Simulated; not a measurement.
# Single-point calculation, with input and output: C$_{5}$H$_{6}$F$_{2}$ (charge +1)

C$_{5}$H$_{6}$F$_{2}$, charge +1, multiplicity 8, computed with UKS PBE/def2-mTZVPP.

Some settings of this run were made unusual or wrong on purpose. The geometry comes from this level: PBE0-D4/def2-TZVP. Figures and captions count atoms from 1; the log counts them from 0 in places.

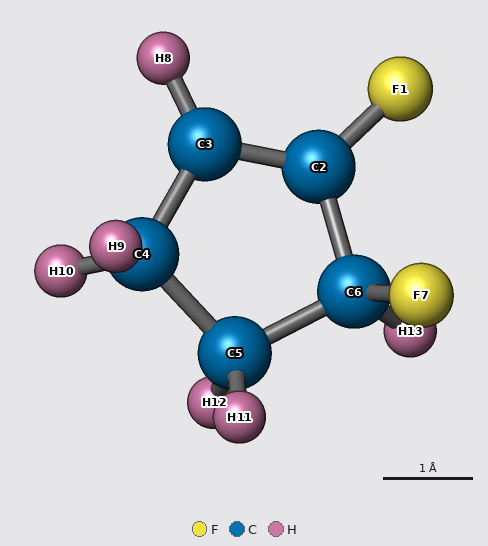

*The input geometry (ball-and-stick view, seen at a tilt; atoms are numbered from 1 in the order of the input).*

Outcome:

```tsv
quantity	value
outcome	converged
total energy	−10670.4316 eV
⟨S²⟩	15.757
SCF solution under orbital rotations	stable
largest force (length of the vector)	8.394 eV/Å
hardware	4 threads of Intel Xeon, 31 GiB of memory available, shared host
wall time	7.5 s (CPU time 26 s)
peak memory	0.55 GiB
```

What went wrong:

The input was spoiled on purpose: spin. The run converged all the same; its numbers are those of the faulty input and shouldn't be used.

Input:
```yaml
crystal:
  periodic: [false, false, false]
  atoms:
    - {symbol: F, position_ang: [-1.766103, -1.024149, 1.652056]}
    - {symbol: C, position_ang: [-0.803282, -0.580935, 0.849938]}
    - {symbol: C, position_ang: [0.433747, -1.047722, 0.773599]}
    - {symbol: C, position_ang: [1.228278, -0.262941, -0.221773]}
    - {symbol: C, position_ang: [0.171201, 0.616515, -0.917668]}
    - {symbol: C, position_ang: [-1.065970, 0.592320, -0.029145]}
    - {symbol: F, position_ang: [-1.158061, 1.747752, 0.748453]}
    - {symbol: H, position_ang: [0.826376, -1.862645, 1.367592]}
    - {symbol: H, position_ang: [1.999446, 0.332397, 0.278711]}
    - {symbol: H, position_ang: [1.747923, -0.907173, -0.935974]}
    - {symbol: H, position_ang: [0.496738, 1.644289, -1.080602]}
    - {symbol: H, position_ang: [-0.081557, 0.191599, -1.891037]}
    - {symbol: H, position_ang: [-2.008237, 0.525893, -0.579452]}
basis:
  gaussian: {orbitals: def2-mTZVPP, point_charges: [{charge: 1.00, position_ang: [6.445, 0.179, 0.190]}]}
total_charge: 1
magnetization: {spin_polarized: true, initial_magnetization: 7}
hamiltonian: {xc: {name: PBE}}
output: {forces: true}
```

Launched with:
```bash
dft run in.yaml --threads 4 --pin off --events-out ev --progress --plain --max-ram 11315MiB
```

Output:
```
Functional definition: PBE
  name "PBE"
  cite "Perdew, Burke & Ernzerhof, Phys. Rev. Lett. 77, 3865 (1996) doi:10.1103/PhysRevLett.77.3865"
  parent pbe
  parameter kappa = 0.804
  parameter beta = 0.06672455060314922
  exchange = pbe_x(kappa = kappa, mu = beta*pi^2/3)
  correlation = pbe_c(beta = beta)
1572 factors; their error is unknown
mean field evaluation 1: about -10627.4272 eV, gradient 9.3e1 eV
mean field evaluation 2: about -10403.3876 eV, gradient 2.2e2 eV
mean field evaluation 4: about -10587.3028 eV, gradient 1.1e2 eV
mean field evaluation 8: about -10670.1150 eV, gradient 7.3e0 eV
mean field evaluation 16: about -10670.4635 eV, gradient 8.7e-2 eV
mean field evaluation 32: about -10670.4316 eV, gradient 1.1e-4 eV
mean field evaluation 64: about -10666.6919 eV, gradient 1.8e1 eV
mean field evaluation 96: about -10669.5354 eV, gradient 4.0e0 eV
mean field -10670.43159737 eV, -392.1311285252 hartree, gradient 6.3e-6 eV, S^2 15.757130; 8 other end points of the search recorded, 0 dependent functions left out
the calculation of the forces begins
reference -10670.43163927 eV, -392.1311300649 hartree; 30, 23 occupied and 143, 150 virtual orbitals, 1572 factors
Total energy: -10670.43163927 eV, -392.1311300649 hartree
Atom 0 at    -1.766103    -1.024149     1.652056 Å, force    -4.189236    -1.526814     3.376947 eV/Å
Atom 1 at    -0.803282    -0.580935     0.849938 Å, force    -5.227409     1.849558     0.534223 eV/Å
Atom 2 at     0.433747    -1.047722     0.773599 Å, force     5.144498    -2.896125     1.577698 eV/Å
Atom 3 at     1.228278    -0.262941    -0.221773 Å, force    -1.914711     2.624975    -1.690651 eV/Å
Atom 4 at     0.171201     0.616515    -0.917668 Å, force     2.549058    -4.567016     0.198358 eV/Å
Atom 5 at    -1.065970     0.592320    -0.029145 Å, force     0.367929    -6.375278    -1.801688 eV/Å
Atom 6 at    -1.158061     1.747752     0.748453 Å, force    -0.847835     7.049525     4.477905 eV/Å
Atom 7 at     0.826376    -1.862645     1.367592 Å, force     0.683683    -0.740720    -0.031334 eV/Å
Atom 8 at     1.999446     0.332397     0.278711 Å, force     1.695908     0.720441     0.762993 eV/Å
Atom 9 at     1.747923    -0.907173    -0.935974 Å, force     0.982002     0.195152    -1.811145 eV/Å
Atom 10 at     0.496738     1.644289    -1.080602 Å, force     1.993762     2.990536    -1.271353 eV/Å
Atom 11 at    -0.081557     0.191599    -1.891037 Å, force    -0.255101     0.617402    -2.918158 eV/Å
Atom 12 at    -2.008237     0.525893    -0.579452 Å, force    -1.300860     0.030731    -1.397161 eV/Å
Dipole moment:     0.114539    -0.027299    -0.448002 e Å
```
